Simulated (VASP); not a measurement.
# ZnCu: formation energy of Sn on the Cu site, part 4 of 4

Wanted: what Sn on the Cu site costs in ZnCu and how the lattice relaxes round it. The start is a cell from a database of measured crystal structures.

VASP 6.6.1, plane waves and PAW; the level of theory is named at each step.

So far. Step 6 (Reference Zn): The run ended after 17 ionic steps, 0.109 eV below its first step, once forces and stress met EDIFFG = -0.02. Step 6 (Reference Zn): Energy at zero smearing: -3.77290 eV.

## 7. The defect cell

This step: LDA; plane waves and PAW (Zn, Sn, Cu) (VASP 6.6.1).

System of this step: Zn16Cu15Sn. The cell holds 32 atoms: 16 Zn, 1 Sn and 15 Cu. Its edges and angles: a = 8.116 Å, b = 8.116 Å, c = 8.116 Å, α = 60.0°, β = 60.0°, γ = 60.0°. It derives from ZnCu. Nearest the centre at fractional (0.000, 0.000, 0.000): Sn17 at 0.00 Å, Zn16 at 2.48 Å, Zn13 at 2.48 Å, Zn1 at 2.48 Å, Zn14 at 2.48 Å, Zn15 at 2.48 Å, Zn3 at 2.48 Å, Zn2 at 2.48 Å.

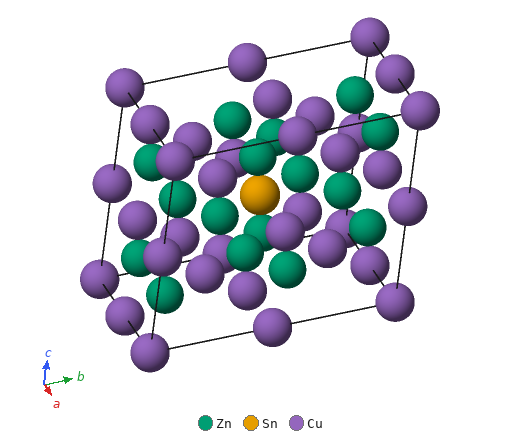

The cell of this step (zinc teal, tin orange, copper purple). Some periodic images of atoms are drawn too.

The host is treated as a metal, since its gap is under 0.3 eV or closed. The run keeps 48 symmetry operations, which cuts the number of k-points but bars distortions that break them. The atoms relax at the host's fixed cell.

Contents of INCAR:

```
SYSTEM = Zn16Cu15Sn
PREC = Normal
ENCUT = 300
EDIFF = 1E-05
NELM = 120
ISMEAR = 1
SIGMA = 0.2
LREAL = Auto
ALGO = Fast
GGA = CA
NBANDS = 212
LASPH = .TRUE.
LORBIT = 11
LWAVE = .FALSE.
LCHARG = .TRUE.
KPAR = 4
IBRION = 2
NSW = 50
ISIF = 2
EDIFFG = -0.03
POTIM = 0.4
MAXMIX = 40
ISYM = 2
```

Contents of POSCAR:

```
Zn16Cu15Sn
1.0
    0.0000000000      5.7387947982      5.7387947982
    5.7387947982      0.0000000000      5.7387947982
    5.7387947982      5.7387947982      0.0000000000
Zn Sn Cu
16 1 15
Direct
    0.1250000000      0.1250000000      0.1250000000
    0.6250000000      0.1250000000      0.1250000000
    0.1250000000      0.6250000000      0.1250000000
    0.1250000000      0.1250000000      0.6250000000
    0.3750000000      0.3750000000      0.3750000000
    0.6250000000      0.6250000000      0.1250000000
    0.6250000000      0.1250000000      0.6250000000
    0.8750000000      0.3750000000      0.3750000000
    0.1250000000      0.6250000000      0.6250000000
    0.3750000000      0.8750000000      0.3750000000
    0.3750000000      0.3750000000      0.8750000000
    0.6250000000      0.6250000000      0.6250000000
    0.8750000000      0.8750000000      0.3750000000
    0.8750000000      0.3750000000      0.8750000000
    0.3750000000      0.8750000000      0.8750000000
    0.8750000000      0.8750000000      0.8750000000
    0.0000000000      0.0000000000      0.0000000000
    0.5000000000      0.0000000000      0.0000000000
    0.0000000000      0.5000000000      0.0000000000
    0.0000000000      0.0000000000      0.5000000000
    0.2500000000      0.2500000000      0.2500000000
    0.5000000000      0.5000000000      0.0000000000
    0.5000000000      0.0000000000      0.5000000000
    0.7500000000      0.2500000000      0.2500000000
    0.0000000000      0.5000000000      0.5000000000
    0.2500000000      0.7500000000      0.2500000000
    0.2500000000      0.2500000000      0.7500000000
    0.5000000000      0.5000000000      0.5000000000
    0.7500000000      0.7500000000      0.2500000000
    0.7500000000      0.2500000000      0.7500000000
    0.2500000000      0.7500000000      0.7500000000
    0.7500000000      0.7500000000      0.7500000000
```

Contents of KPOINTS:

```
Automatic mesh
0
Gamma
4 4 4
0 0 0
```

Potentials, in the order of the species: Zn, Sn and Cu (LDA family, release 64).

On the command line:

```
mpirun -np 4 vasp_std
```

Log:

```text
[banner, memory and clock lines left out]
running    4 mpi-ranks, on    1 nodes
 distrk:  each k-point on    1 cores,    4 groups
 distr:  one band on    1 cores,    1 groups

 POSCAR found type information on POSCAR ZnSnCu
 POSCAR found :  3 types and      32 ions
 LDA part: xc-table for (Slater(with rela. corr.)+CA(PZ))
 , standard interpolation
 POSCAR, INCAR and KPOINTS ok, starting setup
 FFT: planning ... GRIDC
 FFT: planning ... GRID_SOFT
 FFT: planning ... GRID
 WAVECAR not read
 entering main loop
       N       E                     dE             d eps       ncg     rms          rms(c)
DAV:   1     0.301339798782E+04    0.30134E+04   -0.10403E+05  3392   0.197E+03
DAV:   2     0.415922632160E+03   -0.25975E+04   -0.25169E+04  3392   0.514E+02
DAV:   3    -0.974321500808E+02   -0.51335E+03   -0.48699E+03  3408   0.233E+02
DAV:   4    -0.124661289132E+03   -0.27229E+02   -0.26642E+02  3892   0.689E+01
DAV:   5    -0.125254486207E+03   -0.59320E+00   -0.59025E+00  4272   0.995E+00    0.413E+01
RMM:   6    -0.119242189253E+03    0.60123E+01   -0.24090E+02  3392   0.775E+01    0.242E+01
RMM:   7    -0.106206942597E+03    0.13035E+02   -0.72220E+01  3398   0.415E+01    0.110E+01
RMM:   8    -0.105991751812E+03    0.21519E+00   -0.13547E+00  3491   0.399E+00    0.505E+00
RMM:   9    -0.105933776864E+03    0.57975E-01   -0.67758E-01  3424   0.356E+00    0.152E+00
RMM:  10    -0.105908944128E+03    0.24833E-01   -0.22475E-01  3499   0.200E+00    0.455E-01
RMM:  11    -0.105916026039E+03   -0.70819E-02   -0.11383E-01  3703   0.859E-01    0.345E-01
RMM:  12    -0.105915505071E+03    0.52097E-03   -0.11590E-02  3485   0.494E-01    0.185E-01
RMM:  13    -0.105915757879E+03   -0.25281E-03   -0.63376E-03  3676   0.267E-01    0.136E-01
RMM:  14    -0.105915675939E+03    0.81940E-04   -0.98146E-04  4030   0.116E-01    0.898E-02
RMM:  15    -0.105915556939E+03    0.11900E-03   -0.69795E-04  3405   0.112E-01    0.210E-02
RMM:  16    -0.105915567596E+03   -0.10657E-04   -0.13682E-04  3128   0.437E-02    0.195E-02
RMM:  17    -0.105915566232E+03    0.13641E-05   -0.38274E-05  2433   0.200E-02
   1 F= -.10591557E+03 E0= -.10590380E+03  d E =-.105916E+03
 curvature:   0.00 expect dE= 0.000E+00 dE for cont linesearch  0.000E+00
 trial: gam= 0.00000 g(F)=  0.881E+00 g(S)=  0.000E+00 ort = 0.000E+00 (trialstep = 0.100E+01)
 search vector abs. value=  0.881E+00
 bond charge predicted
       N       E                     dE             d eps       ncg     rms          rms(c)
DAV:   1    -0.106329085979E+03   -0.41352E+00   -0.17343E+02  3496   0.296E+01    0.137E+00
RMM:   2    -0.106518512921E+03   -0.18943E+00   -0.19935E+00  3418   0.727E+00    0.121E+00
RMM:   3    -0.106569048474E+03   -0.50536E-01   -0.50306E-01  3447   0.255E+00    0.799E-01
RMM:   4    -0.106566379435E+03    0.26690E-02   -0.79761E-02  3730   0.134E+00    0.597E-01
RMM:   5    -0.106565083423E+03    0.12960E-02   -0.27061E-02  3494   0.700E-01    0.352E-01
RMM:   6    -0.106564863911E+03    0.21951E-03   -0.17346E-02  3477   0.545E-01    0.254E-01
RMM:   7    -0.106564468968E+03    0.39494E-03   -0.15532E-02  3422   0.589E-01    0.216E-01
RMM:   8    -0.106564005283E+03    0.46368E-03   -0.26948E-03  3435   0.259E-01    0.659E-02
RMM:   9    -0.106564057707E+03   -0.52423E-04   -0.11190E-03  3950   0.990E-02    0.375E-02
RMM:  10    -0.106564060418E+03   -0.27110E-05   -0.92618E-05  2778   0.299E-02
   2 F= -.10656406E+03 E0= -.10654965E+03  d E =-.648494E+00
[... from here on, the cycles between the ionic steps are left out ...]
   3 F= -.10677347E+03 E0= -.10675421E+03  d E =-.857908E+00
   4 F= -.10677477E+03 E0= -.10675588E+03  d E =-.859209E+00
   5 F= -.10677449E+03 E0= -.10675543E+03  d E =-.858927E+00
   6 F= -.10678276E+03 E0= -.10676386E+03  d E =-.826571E-02
   7 F= -.10679272E+03 E0= -.10677420E+03  d E =-.182234E-01
   8 F= -.10679325E+03 E0= -.10677485E+03  d E =-.187590E-01
   9 F= -.10679327E+03 E0= -.10677485E+03  d E =-.187804E-01
  10 F= -.10679323E+03 E0= -.10677482E+03  d E =-.187334E-01
 curvature:  -0.18 expect dE=-0.165E-03 dE for cont linesearch -0.855E-08
 trial: gam= 0.04692 g(F)=  0.911E-03 g(S)=  0.000E+00 ort =-0.198E-04 (trialstep = 0.192E+01)
 search vector abs. value=  0.927E-03
 bond charge predicted
       N       E                     dE             d eps       ncg     rms          rms(c)
DAV:   1    -0.106793878769E+03   -0.65563E-03   -0.65617E-01  3608   0.183E+00    0.603E-02
RMM:   2    -0.106794617039E+03   -0.73827E-03   -0.63414E-03  3467   0.336E-01    0.117E-01
RMM:   3    -0.106794510430E+03    0.10661E-03   -0.16549E-03  3462   0.156E-01    0.390E-02
RMM:   4    -0.106794526361E+03   -0.15931E-04   -0.39436E-04  3586   0.824E-02    0.359E-02
RMM:   5    -0.106794558632E+03   -0.32271E-04   -0.16999E-04  3484   0.462E-02    0.428E-02
RMM:   6    -0.106794520245E+03    0.38387E-04   -0.16590E-04  3600   0.514E-02    0.251E-02
RMM:   7    -0.106794520303E+03   -0.58666E-07   -0.32124E-05  2361   0.185E-02
  11 F= -.10679452E+03 E0= -.10677684E+03  d E =-.129320E-02
 trial-energy change:   -0.001293  1 .order   -0.001094   -0.001748   -0.000440
 step:   2.2334(harm=  2.5663)  dis= 0.00213  next Energy=  -106.794557 (dE=-0.133E-02)
 reached required accuracy - stopping structural energy minimisation
```

Elapsed: 7.7 min, on 4 MPI ranks of AMD EPYC 7R43, shared host; peak memory 1.3 GiB.

OUTCAR, selected parts (step 7):

```text
   k-points           NKPTS =      8   k-points in BZ     NKDIM =      8   number of bands    NBANDS=    212

   NELECT =     361.0000    total number of electrons

 E-fermi :   6.5668

 k-point     1 :       0.0000    0.0000    0.0000
  band No.  band energies     occupation
    ...
    172       4.1730      2.00000
    173       4.1730      2.00000
    174       4.2264      2.00000
    175       4.2264      2.00000
    176       4.2264      2.00000
    177       7.3717     -0.00000
    178       8.0915     -0.00000
    179       8.0915     -0.00000
    180       8.0915     -0.00000
    181       8.5823     -0.00000
    ...

  Total       10.8375508     10.8375508     10.8375508     -0.0000000     -0.0000000      0.0000000
  in kB       45.9356267     45.9356267     45.9356267     -0.0000000     -0.0000000      0.0000000
  external PRESSURE =      45.9356267 kB  Pullay stress =       0.0000000 kB

 POSITION                                       TOTAL-FORCE (eV/Angst)
 -----------------------------------------------------------------------------------
      1.51295      1.51295      1.51295        -0.002640     -0.002640     -0.002640
      1.51295      4.22584      4.22584        -0.002640      0.002640      0.002640
      4.22584      1.51295      4.22584         0.002640     -0.002640      0.002640
      4.22584      4.22584      1.51295         0.002640      0.002640     -0.002640
      4.31642      4.31642      4.31642         0.007817      0.007817      0.007817
      4.31642      4.31642      7.16117         0.007817      0.007817     -0.007817
      4.31642      7.16117      4.31642         0.007817     -0.007817      0.007817
      4.31642      7.16117      7.16117         0.007817     -0.007817     -0.007817
      7.16117      4.31642      4.31642        -0.007817      0.007817      0.007817
      7.16117      4.31642      7.16117        -0.007817      0.007817     -0.007817
      7.16117      7.16117      4.31642        -0.007817     -0.007817      0.007817
      7.16117      7.16117      7.16117        -0.007817     -0.007817     -0.007817
      7.25175      7.25175      9.96464        -0.002640     -0.002640      0.002640
      7.25175      9.96464      7.25175        -0.002640      0.002640     -0.002640
      9.96464      7.25175      7.25175         0.002640     -0.002640     -0.002640
      9.96464      9.96464      9.96464         0.002640      0.002640      0.002640
      0.00000      0.00000      0.00000         0.000000     -0.000000     -0.000000
      0.00000      2.86940      2.86940         0.000000     -0.000000     -0.000000
      2.86940      0.00000      2.86940         0.000000     -0.000000      0.000000
      2.86940      2.86940      0.00000         0.000000     -0.000000     -0.000000
      2.86940      2.86940      2.86940         0.000000     -0.000000      0.000000
      2.86940      2.86940      5.73879         0.000000     -0.000000      0.000000
      2.86940      5.73879      2.86940         0.000000     -0.000000     -0.000000
      2.86939      5.73879      5.73879        -0.002012     -0.000000      0.000000
[...]
-----------------------------------------------------------------------------------
    total drift:                                0.000000      0.000000      0.000000

  FREE ENERGIE OF THE ION-ELECTRON SYSTEM (eV)
  ---------------------------------------------------
  free  energy   TOTEN  =      -106.7945203034 eV

  energy  without entropy=     -106.7414829455  energy(sigma->0) =     -106.77684118

[... 7 parts as in an earlier step ...]

[... 10 further parts left out ...]
```

Relaxation path:

| step | energy less that of the first step (eV) | largest force (eV/Å) |
| --- | --- | --- |
| 1 | 0.0000 | 1.6472 |
| 2 | -0.6485 | 0.8136 |
| 3 | -0.8579 | 0.2004 |
| 4 | -0.8592 | 0.1591 |
| 5 | -0.8589 | 0.1859 |
| 6 | -0.8672 | 0.1278 |
| 7 | -0.8772 | 0.0385 |
| 8 | -0.8777 | 0.0399 |
| 9 | -0.8777 | 0.0420 |
| 10 | -0.8777 | 0.0404 |
| 11 | -0.8790 | 0.0135 |

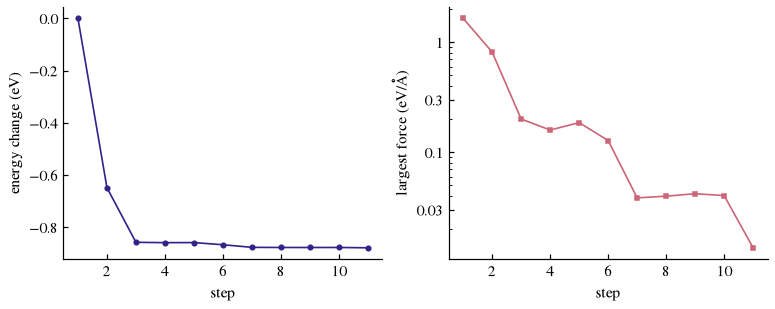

Energy and largest force along the relaxation.

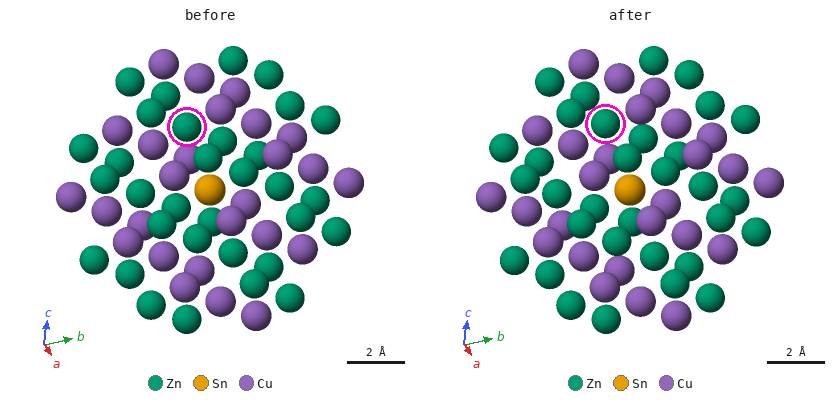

Before and after: the atoms that start within 5 Å of the centre. Zn13, which moves most, is ringed if it is among them.

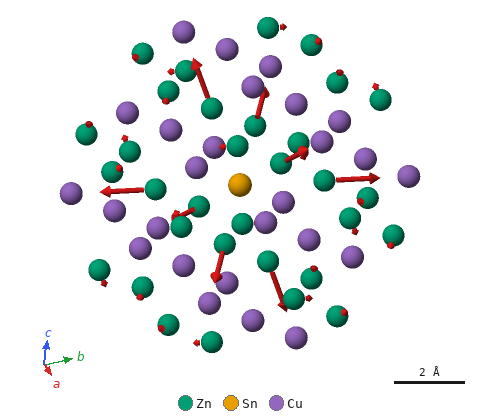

Displacements in the relaxation near the centre, exaggerated; the longest in the cell stands for 0.14 Å.

The atoms that moved most (Å):

| atom | dx | dy | dz | length |
| --- | --- | --- | --- | --- |
| Zn15 | -0.078 | 0.078 | 0.078 | 0.136 |
| Zn13 | 0.078 | 0.078 | -0.078 | 0.136 |
| Zn14 | 0.078 | -0.078 | 0.078 | 0.136 |
| Zn2 | 0.078 | -0.078 | -0.078 | 0.136 |
| Zn4 | -0.078 | -0.078 | 0.078 | 0.136 |
| Zn3 | -0.078 | 0.078 | -0.078 | 0.136 |
| Zn1 | 0.078 | 0.078 | 0.078 | 0.136 |
| Zn16 | -0.078 | -0.078 | -0.078 | 0.136 |

The relaxed structure:

```cif
data_structure
_symmetry_space_group_name_H-M 'P 1'
_symmetry_Int_Tables_number 1
_cell_length_a 8.1159
_cell_length_b 8.1159
_cell_length_c 8.1159
_cell_angle_alpha 60.000
_cell_angle_beta 60.000
_cell_angle_gamma 60.000
_cell_volume 378.00
loop_
_atom_site_label
_atom_site_type_symbol
_atom_site_fract_x
_atom_site_fract_y
_atom_site_fract_z
_atom_site_occupancy
Zn1 Zn 0.13182 0.13182 0.13182 1
Zn2 Zn 0.60455 0.13182 0.13182 1
Zn3 Zn 0.13182 0.60455 0.13182 1
Zn4 Zn 0.13182 0.13182 0.60455 1
Zn5 Zn 0.37607 0.37607 0.37607 1
Zn6 Zn 0.62393 0.62393 0.12822 1
Zn7 Zn 0.62393 0.12822 0.62393 1
Zn8 Zn 0.87178 0.37607 0.37607 1
Zn9 Zn 0.12822 0.62393 0.62393 1
Zn10 Zn 0.37607 0.87178 0.37607 1
Zn11 Zn 0.37607 0.37607 0.87178 1
Zn12 Zn 0.62393 0.62393 0.62393 1
Zn13 Zn 0.86818 0.86818 0.39545 1
Zn14 Zn 0.86818 0.39545 0.86818 1
Zn15 Zn 0.39545 0.86818 0.86818 1
Zn16 Zn 0.86818 0.86818 0.86818 1
Sn17 Sn 0.00000 0.00000 0.00000 1
Cu18 Cu 0.50000 0.00000 0.00000 1
Cu19 Cu 0.00000 0.50000 0.00000 1
Cu20 Cu 0.00000 0.00000 0.50000 1
Cu21 Cu 0.25000 0.25000 0.25000 1
Cu22 Cu 0.50000 0.50000 0.00000 1
Cu23 Cu 0.50000 0.00000 0.50000 1
Cu24 Cu 0.75000 0.25000 0.25000 1
Cu25 Cu 0.00000 0.50000 0.50000 1
Cu26 Cu 0.25000 0.75000 0.25000 1
Cu27 Cu 0.25000 0.25000 0.75000 1
Cu28 Cu 0.50000 0.50000 0.50000 1
Cu29 Cu 0.75000 0.75000 0.25000 1
Cu30 Cu 0.75000 0.25000 0.75000 1
Cu31 Cu 0.25000 0.75000 0.75000 1
Cu32 Cu 0.75000 0.75000 0.75000 1
```

This step gave:

| Item | Value |
| --- | --- |
| electronic cycles | 84 |
| electrons | 361 |
| free energy (TOTEN) | -106.7945 eV |
| energy at zero smearing | -106.7768 eV |
| Fermi energy | 6.567 eV |

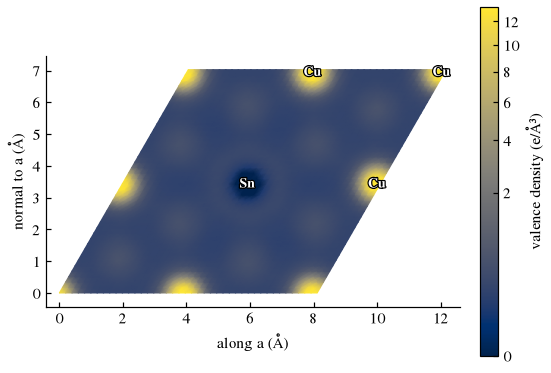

Valence density in the ac plane at fractional y = 0.000, through the centre, with atoms of Sn and Cu within 0.45 Å of it. It is the smooth field of the valence electrons, not physical close to the nuclei. The colour scale is stretched toward low values.

The run ended after 11 ionic steps, 0.879 eV below its first step, once the forces on the free atoms met EDIFFG = -0.03.

The 8 first neighbours (Zn) lie 2.48 Å from the site in the perfect crystal and 2.62 Å on average after the relaxation (+5.5 %).

## 8. Putting the energies together

This step: point defect, LDA; plane waves and PAW (VASP 6.6.1).

Derived from the runs above.

This step gave:

* formation energy of the neutral defect: 1.832 eV
* host formation enthalpy: -0.09674 eV/atom

Formation energy:

| formation energy (eV) | largest move (Å) |
| --- | --- |
| 1.832 | 0.1355 |

E_f is E(defect cell) less E(perfect cell), corrected for the atoms exchanged with their references.

References, in eV an atom: Sn -4.500 (crystal I4_1/amd), Cu -4.722 (crystal Fm-3m) and Zn -1.886 (crystal P6_3/mmc). They were run at the supercell's cutoff and functional, without U, and count both elements from their own phases.

## 9. Summary of results

- formation energy at charge 0: 1.832 eV
- host formation enthalpy: -0.0967 eV/atom

What this shows: Sn on the Cu site costs 1.83 eV, with every exchanged atom at the energy of its element. The 8 first neighbours (Zn) lie 2.48 Å from the site in the perfect crystal and 2.62 Å on average after the relaxation (+5.5 %). With metallic smearing the value can move by tenths of an eV with the k mesh. The supercell of 32 atoms is small, so interactions between images remain.

[Lines on the potential files, build, host, timing and source positions are cut from VASP's logs without a mark.]

[Logs are printed without paths, hosts, clocks, repeated set-up lines and the standing remarks that a program may print on its own settings, such as how far it seeks lower states.]

[Hosts, paths, dates, database ids (printed as entryN), source tags and the programs' standing remarks are cut or masked in the printed files.]

[Runs that stopped without an error message from VASP are left out.]

[In band tables of VASP the shares of atoms and orbitals are scaled to a sum of 1 inside the atoms' spheres.]
